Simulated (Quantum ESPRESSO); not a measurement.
# Magnetic state of BaMn2P2 from several starts, part 2 of 3

Does BaMn2P2 prefer parallel or opposed moments, or none?

Quantum ESPRESSO 7.5; PBEsol; plane waves with GBRV 1.5 PBEsol potentials, no spin-orbit coupling.

So far, absolute magnetization (μB): step 2 (run 1 (ferro ++)) 5.72.

## 3. Run 2, typed as antiferro +−

File pw.in:

```
&CONTROL
  calculation = 'scf'
  prefix = 'pwscf'
  outdir = './tmp'
  pseudo_dir = './pseudo'
  disk_io = 'nowf'
/
&SYSTEM
  ibrav = 0
  celldm(1) = 8
  nat = 5
  ntyp = 4
  ecutwfc = 40
  ecutrho = 280
  nbnd = 34
  occupations = 'smearing'
  smearing = 'fd'
  degauss = 0.00367493
  nspin = 2
  starting_magnetization(1) = 0
  starting_magnetization(2) = 0.2333
  starting_magnetization(3) = -0.2333
  starting_magnetization(4) = 0
/
&ELECTRONS
  conv_thr = 1d-08
  electron_maxstep = 150
  mixing_beta = 0.3
/
ATOMIC_SPECIES
Ba    137.3270 ba_pbesol_v1.uspp.F.UPF
Mn1    54.9380 mn_pbesol_v1.5.uspp.F.UPF
Mn2    54.9380 mn_pbesol_v1.5.uspp.F.UPF
P      30.9738 p_pbesol_v1.5.uspp.F.UPF
CELL_PARAMETERS alat
  -0.4768015228196    0.4768015228196    1.5426070571086
   0.4768015228196   -0.4768015228196    1.5426070571086
   0.4768015228196    0.4768015228196   -1.5426070571086
ATOMIC_POSITIONS crystal
Ba      0.0000000000    0.0000000000    0.0000000000
Mn1     0.7500000000    0.2500000000    0.5000000000
Mn2     0.2500000000    0.7500000000    0.5000000000
P       0.3570000000    0.3570000000    0.0000000000
P       0.6430000000    0.6430000000    0.0000000000
K_POINTS automatic
10 10 10 0 0 0
```

Command:

```
$ OMP_NUM_THREADS=1 mpirun -n 4 pw.x -nk 4 -in pw.in > pw.out
```

Log:

```text
[banner, memory and clock lines left out]
Program PWSCF v.7.5 starts

     Message from routine setup:
     using ibrav=0 with symmetry is DISCOURAGED, use correct ibrav instead

     bravais-lattice index     =            0
     lattice parameter (alat)  =       8.0000  a.u.
     unit-cell volume          =     718.2250 (a.u.)^3
     number of atoms/cell      =            5
     number of atomic types    =            4
     number of electrons       =        50.00
     number of Kohn-Sham states=           34
     kinetic-energy cutoff     =      40.0000  Ry
     charge density cutoff     =     280.0000  Ry
     scf convergence threshold =      1.0E-08
     mixing beta               =       0.3000
     number of iterations used =            8  plain     mixing
     Exchange-correlation= SLA  PW   PSX  PSC
                           (   1   4  10   8   0   0   0)

     celldm(1)=   8.000000  celldm(2)=   0.000000  celldm(3)=   0.000000
     celldm(4)=   0.000000  celldm(5)=   0.000000  celldm(6)=   0.000000

     crystal axes: (cart. coord. in units of alat)
               a(1) = (  -0.476802   0.476802   1.542607 )
               a(2) = (   0.476802  -0.476802   1.542607 )
               a(3) = (   0.476802   0.476802  -1.542607 )

     reciprocal axes: (cart. coord. in units 2 pi/alat)
               b(1) = (  0.000000  1.048654  0.324127 )
               b(2) = (  1.048654  0.000000  0.324127 )
               b(3) = (  1.048654  1.048654  0.000000 )

     PseudoPot. # 1 for Ba read from file:
     ba_pbesol_v1.uspp.F.UPF
     Pseudo is Ultrasoft + core correction, Zval = 10.0

     PseudoPot. # 2 for Mn read from file:
     mn_pbesol_v1.5.uspp.F.UPF
     Pseudo is Ultrasoft + core correction, Zval = 15.0

     PseudoPot. # 3 for Mn read from file:
     mn_pbesol_v1.5.uspp.F.UPF
     Pseudo is Ultrasoft + core correction, Zval = 15.0

     PseudoPot. # 4 for P  read from file:
     p_pbesol_v1.5.uspp.F.UPF
     Pseudo is Ultrasoft + core correction, Zval =  5.0

     atomic species   valence    mass     pseudopotential
     Ba               10.00   137.32700     Ba( 1.00)
     Mn1              15.00    54.93800     Mn( 1.00)
     Mn2              15.00    54.93800     Mn( 1.00)
     P                 5.00    30.97380     P ( 1.00)

     Starting magnetic structure
     atomic species   magnetization
     Ba              0.000
     Mn1             0.233
     Mn2            -0.233
     P               0.000

      8 Sym. Ops. (no inversion) found

   Cartesian axes

     site n.     atom                  positions (alat units)
         1        Ba     tau(   1) = (   0.0000000   0.0000000   0.0000000  )
         2        Mn1    tau(   2) = (   0.0000000   0.4768015   0.7713035  )
         3        Mn2    tau(   3) = (   0.4768015   0.0000000   0.7713035  )
         4        P      tau(   4) = (  -0.0000000   0.0000000   1.1014214  )
         5        P      tau(   5) = (  -0.0000000  -0.0000000   1.9837927  )

     number of k points=   102  Fermi-Dirac smearing, width (Ry)=  0.0037

     Number of k-points >= 100: set verbosity='high' to print them.

     Dense  grid:    56809 G-vectors     FFT dimensions: (  72,  72,  72)

     Smooth grid:    24581 G-vectors     FFT dimensions: (  60,  60,  60)

     Check: negative core charge=   -0.000025
     Generating pointlists ...
     new r_m :   0.3324 (alat units)  2.6592 (a.u.) for type    1
     new r_m :   0.2392 (alat units)  1.9138 (a.u.) for type    2
     new r_m :   0.2392 (alat units)  1.9138 (a.u.) for type    3
     new r_m :   0.2392 (alat units)  1.9138 (a.u.) for type    4

     Initial potential from superposition of free atoms

     starting charge      48.9857, renormalised to      50.0000

     negative rho (up, down):  4.910E-02 4.910E-02
     Starting wfcs are   47 randomized atomic wfcs

     Self-consistent Calculation

     iteration #  1     ecut=    40.00 Ry     beta= 0.30
     Davidson diagonalization with overlap
     ethr =  1.00E-02,  avg # of iterations =  2.4

     negative rho (up, down):  4.727E-02 4.727E-02

     total energy              =    -523.13745749 Ry
     estimated scf accuracy    <       1.59770091 Ry

     total magnetization       =    -0.00 Bohr mag/cell
     absolute magnetization    =     6.70 Bohr mag/cell

     iteration #  2     ecut=    40.00 Ry     beta= 0.30
     Davidson diagonalization with overlap
     ethr =  3.20E-03,  avg # of iterations =  2.5

     negative rho (up, down):  4.685E-02 4.685E-02

     total energy              =    -523.24314333 Ry
     estimated scf accuracy    <       2.27853829 Ry

     total magnetization       =    -0.00 Bohr mag/cell
     absolute magnetization    =     5.78 Bohr mag/cell

     [... further iterations left out ...]

     iteration # 14     ecut=    40.00 Ry     beta= 0.30
     Davidson diagonalization with overlap
     ethr =  3.02E-10,  avg # of iterations =  2.8

     negative rho (up, down):  4.406E-02 4.406E-02

     total energy              =    -523.55269158 Ry
     estimated scf accuracy    <       0.00000008 Ry

     total magnetization       =     0.00 Bohr mag/cell
     absolute magnetization    =     7.48 Bohr mag/cell

     iteration # 15     ecut=    40.00 Ry     beta= 0.30
     Davidson diagonalization with overlap
     ethr =  1.65E-10,  avg # of iterations =  2.2

     negative rho (up, down):  4.406E-02 4.406E-02

     Magnetic moment per site  (integrated on atomic sphere of radius R)
     atom   1 (R=0.332)  charge=  7.8836  magn=  0.0000
     atom   2 (R=0.239)  charge= 13.1020  magn=  3.2802
     atom   3 (R=0.239)  charge= 13.1020  magn= -3.2802
     atom   4 (R=0.239)  charge=  3.0738  magn=  0.0000
     atom   5 (R=0.239)  charge=  3.0738  magn=  0.0000

     End of self-consistent calculation

     Number of k-points >= 100: set verbosity='high' to print the bands.

     the Fermi energy is    10.2832 ev

!    total energy              =    -523.55269161 Ry
     estimated scf accuracy    <          2.9E-09 Ry
     smearing contrib. (-TS)   =      -0.00022825 Ry
     internal energy E=F+TS    =    -523.55246335 Ry

     The total energy is F=E-TS. E is the sum of the following terms:
     one-electron contribution =    -369.27308089 Ry
     hartree contribution      =     202.92786200 Ry
     xc contribution           =     -92.11239018 Ry
     ewald contribution        =    -265.09485429 Ry

     total magnetization       =    -0.00 Bohr mag/cell
     absolute magnetization    =     7.48 Bohr mag/cell

     convergence has been achieved in  15 iterations
```

Wall time 4.9 min (4 MPI ranks of Arm Neoverse V2, shared host); peak memory 1.1 GiB.

Spin moment in the atom's sphere by atom:

```
atom  spin moment in the atom's sphere (μB)
 Ba1                                   0.00
 Mn2                                   3.28
 Mn3                                  -3.28
  P4                                   0.00
  P5                                   0.00
```

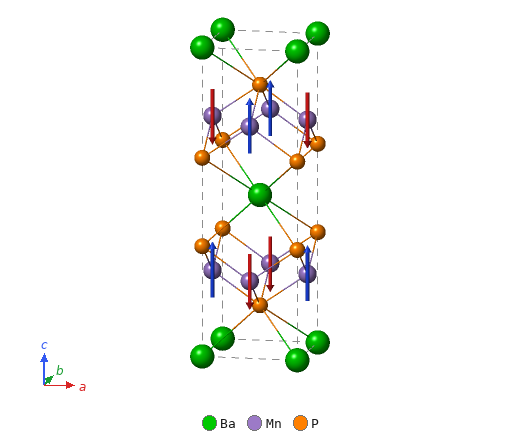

Spin moment in the atom's sphere as arrows, the longest 3.28 μB. Up and down stand for the sign. Arrows give size and sign along the axis of quantisation, drawn up and down the page. The two directions have two colours. Some periodic images of atoms are drawn too.

This step gave:

```yaml
smearing_term_ts: 0.003106 eV
magnetization: 0 μB
absolute_magnetization: 7.477 μB
final_state: antiferromagnetic
```

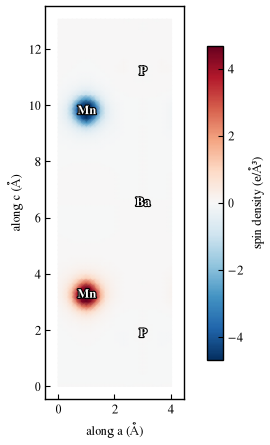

Spin density in the ac plane of the conventional cell at fractional y = 0.000, with atoms of Ba and Mn and P within 0.2 Å of it. The map starts off the cell's origin, so that atoms lie inside it.

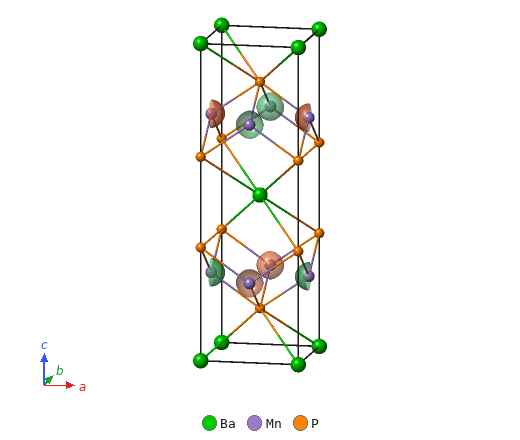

Surfaces of spin density = ±1.2 e/Å³, which hold about 50 % of the integral of its size. The two colours are the two signs.

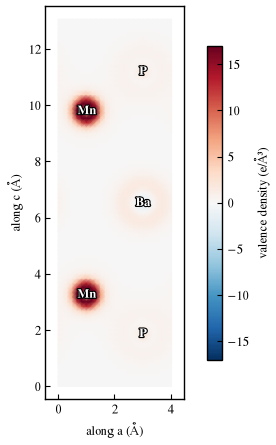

Valence density in the ac plane of the conventional cell at fractional y = 0.000, with atoms of Ba and Mn and P within 0.2 Å of it. It is the smooth field of the valence electrons, not physical close to the nuclei. The map starts off the cell's origin, so that atoms lie inside it.

## 4. Start 3: no spin polarisation

File pw.in:

```
&CONTROL
  calculation = 'scf'
  prefix = 'pwscf'
  outdir = './tmp'
  pseudo_dir = './pseudo'
  disk_io = 'nowf'
/
&SYSTEM
  ibrav = 0
  celldm(1) = 8
  nat = 5
  ntyp = 3
  ecutwfc = 40
  ecutrho = 280
  nbnd = 34
  occupations = 'smearing'
  smearing = 'fd'
  degauss = 0.00367493
/
&ELECTRONS
  conv_thr = 1d-08
  electron_maxstep = 150
  mixing_beta = 0.3
/
ATOMIC_SPECIES
Ba    137.3270 ba_pbesol_v1.uspp.F.UPF
Mn     54.9380 mn_pbesol_v1.5.uspp.F.UPF
P      30.9738 p_pbesol_v1.5.uspp.F.UPF
CELL_PARAMETERS alat
  -0.4768015228196    0.4768015228196    1.5426070571086
   0.4768015228196   -0.4768015228196    1.5426070571086
   0.4768015228196    0.4768015228196   -1.5426070571086
ATOMIC_POSITIONS crystal
Ba      0.0000000000    0.0000000000    0.0000000000
Mn      0.7500000000    0.2500000000    0.5000000000
Mn      0.2500000000    0.7500000000    0.5000000000
P       0.3570000000    0.3570000000    0.0000000000
P       0.6430000000    0.6430000000    0.0000000000
K_POINTS automatic
10 10 10 0 0 0
```

Log:

```text
     [... lines left out ...]
Program PWSCF v.7.5 starts
     [... lines left out ...]
     number of atoms/cell      =            5
     [... lines left out ...]
     number of electrons       =        50.00
     number of Kohn-Sham states=           34
     kinetic-energy cutoff     =      40.0000  Ry
     charge density cutoff     =     280.0000  Ry
     scf convergence threshold =      1.0E-08
     [... lines left out ...]
     16 Sym. Ops., with inversion, found
     [... lines left out ...]
     number of k points=   102  Fermi-Dirac smearing, width (Ry)=  0.0037
     [... lines left out ...]
     iteration # 13     ecut=    40.00 Ry     beta= 0.30
     [... lines left out ...]
     the Fermi energy is     9.9139 ev
!    total energy              =    -523.44663022 Ry
     estimated scf accuracy    <          3.8E-09 Ry
     smearing contrib. (-TS)   =      -0.00538984 Ry
     [... lines left out ...]
     convergence has been achieved in  13 iterations
```

Wall time 2.4 min (4 MPI ranks); peak memory 0.71 GiB; 9.4 min of CPU time.

This step gave:

- smearing term TS: 0.07333 eV
- final state: non-magnetic (no spin polarisation)

## 5. Energies of the orders

An order is kept where moments of 0.15 μB or more survive with the typed signs; meshes match where a doubled cell samples the same k points as the first cell.

Orders:

```
               start        final state  typed order kept  energy over the lowest (meV a seeded atom)  largest site moment (μB)  net moment (μB a cell of the first run)  mesh matched  CPU time (s)
            ferro ++      ferromagnetic               yes                                       358.3                     2.483                                    5.046           yes          1772
        antiferro +-  antiferromagnetic               yes                                           0                      3.28                                        0           yes          1173
no spin polarisation       non-magnetic                 -                                       721.5                         0                                        0           yes         565.5
```

## 6. The lowest state again, with its states saved

File pw.in:

```
&CONTROL
  calculation = 'scf'
  prefix = 'pwscf'
  outdir = './tmp'
  pseudo_dir = './pseudo'
  disk_io = 'low'
/
&SYSTEM
  ibrav = 0
  celldm(1) = 8
  nat = 5
  ntyp = 4
  ecutwfc = 40
  ecutrho = 280
  nbnd = 38
  occupations = 'smearing'
  smearing = 'fd'
  degauss = 0.00367493
  nspin = 2
  starting_magnetization(1) = 0
  starting_magnetization(2) = 0.2333
  starting_magnetization(3) = -0.2333
  starting_magnetization(4) = 0
/
&ELECTRONS
  conv_thr = 1d-08
  electron_maxstep = 150
  mixing_beta = 0.3
/
ATOMIC_SPECIES
Ba    137.3270 ba_pbesol_v1.uspp.F.UPF
Mn1    54.9380 mn_pbesol_v1.5.uspp.F.UPF
Mn2    54.9380 mn_pbesol_v1.5.uspp.F.UPF
P      30.9738 p_pbesol_v1.5.uspp.F.UPF
CELL_PARAMETERS alat
  -0.4768015228196    0.4768015228196    1.5426070571086
   0.4768015228196   -0.4768015228196    1.5426070571086
   0.4768015228196    0.4768015228196   -1.5426070571086
ATOMIC_POSITIONS crystal
Ba      0.0000000000    0.0000000000    0.0000000000
Mn1     0.7500000000    0.2500000000    0.5000000000
Mn2     0.2500000000    0.7500000000    0.5000000000
P       0.3570000000    0.3570000000    0.0000000000
P       0.6430000000    0.6430000000    0.0000000000
K_POINTS automatic
10 10 10 0 0 0
```

Log:

```text
     [... lines left out ...]
Program PWSCF v.7.5 starts
     [... lines left out ...]
     number of atoms/cell      =            5
     [... lines left out ...]
     number of electrons       =        50.00
     number of Kohn-Sham states=           38
     kinetic-energy cutoff     =      40.0000  Ry
     charge density cutoff     =     280.0000  Ry
     scf convergence threshold =      1.0E-08
     [... lines left out ...]
      8 Sym. Ops. (no inversion) found
     [... lines left out ...]
     number of k points=   102  Fermi-Dirac smearing, width (Ry)=  0.0037
     [... lines left out ...]
     iteration # 15     ecut=    40.00 Ry     beta= 0.30
     [... lines left out ...]
     Magnetic moment per site  (integrated on atomic sphere of radius R)
     atom   1 (R=0.332)  charge=  7.8836  magn= -0.0000
     atom   2 (R=0.239)  charge= 13.1020  magn=  3.2803
     atom   3 (R=0.239)  charge= 13.1020  magn= -3.2802
     atom   4 (R=0.239)  charge=  3.0738  magn= -0.0000
     atom   5 (R=0.239)  charge=  3.0738  magn= -0.0000
     [... lines left out ...]
     the Fermi energy is    10.2832 ev
!    total energy              =    -523.55269161 Ry
     estimated scf accuracy    <          7.2E-10 Ry
     smearing contrib. (-TS)   =      -0.00022823 Ry
     [... lines left out ...]
     total magnetization       =     0.00 Bohr mag/cell
     absolute magnetization    =     7.48 Bohr mag/cell
     convergence has been achieved in  15 iterations
```

Wall time 5.3 min (4 MPI ranks); peak memory 1.2 GiB; 21 min of CPU time.

This step gave:

* smearing term TS: 0.003105 eV
* magnetization: 0 μB
* absolute magnetization: 7.477 μB
* final state: antiferromagnetic
* largest moment: 3.280 μB

(Part 2 of 3 ends here.)

[Logs and program files are shortened in this print: banners, set-up blocks, solver, clock and traceback lines can be left out without a mark of their own.]

[Logs are printed without paths, hosts, clocks, repeated set-up lines and the standing remarks that a program may print on its own settings, such as how far it seeks lower states.]

[Hosts, paths, dates, database ids (printed as entryN), source tags and the programs' standing remarks are cut or masked in the printed files.]

[Where a cell is said to come from a database of computed structures, the database is the Materials Project.]
